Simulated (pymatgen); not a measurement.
# BaNi₂As₂ seen with X-rays and with neutrons

BaNi₂As₂ in the tetragonal space group I4/mmm; a = 4.104 Å and c = 11.969 Å (computed by DFT). The two patterns below are simulations from the same structure, for Cu Kα₁ radiation (1.5406 Å) and neutrons of 1.622 Å (without magnetic scattering). The axis Q = 4π sin θ/λ doesn’t depend on the wavelength, so lines of the same planes stand at the same place.

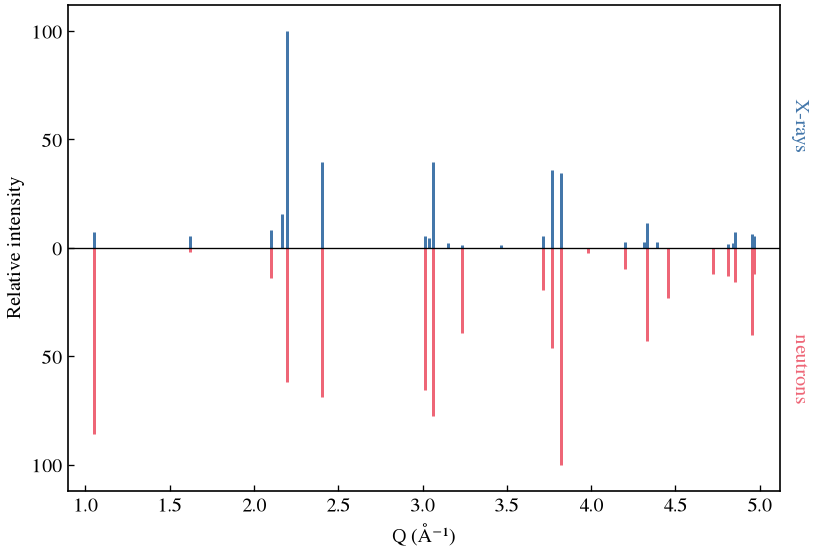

In the range that both cover, (103) (d = 2.861 Å) is the strongest line with X-rays and (116) (d = 1.644 Å) with neutrons. (002) goes from 7 % with X-rays to 86 % with neutrons. (103) goes from 100 % with X-rays to 62 % with neutrons. X-rays scatter from electrons, so Ba with 56 of them outweighs Ni with 28, and the atoms' scattering falls off towards high Q. Neutrons scatter from nuclei, without such a fall-off, and with scattering lengths that have nothing to do with the number of electrons: 5.1 fm for Ba, 6.6 fm for As and 10.3 fm for Ni. The X-ray pattern was computed with B factors of 0.7 to 0.8 Å², the neutron pattern with the atoms at rest. Both patterns are scaled to their strongest line in the range shown; lines under about 1 % are missing.

Wall times of the underlying runs (pymatgen, BaNi2As2), all on 1 thread of Arm Neoverse V2, shared host:

| run | wall time |
| --- | --- |
| X-ray powder pattern | 1.2 s |
| neutron powder pattern | 1.3 s |
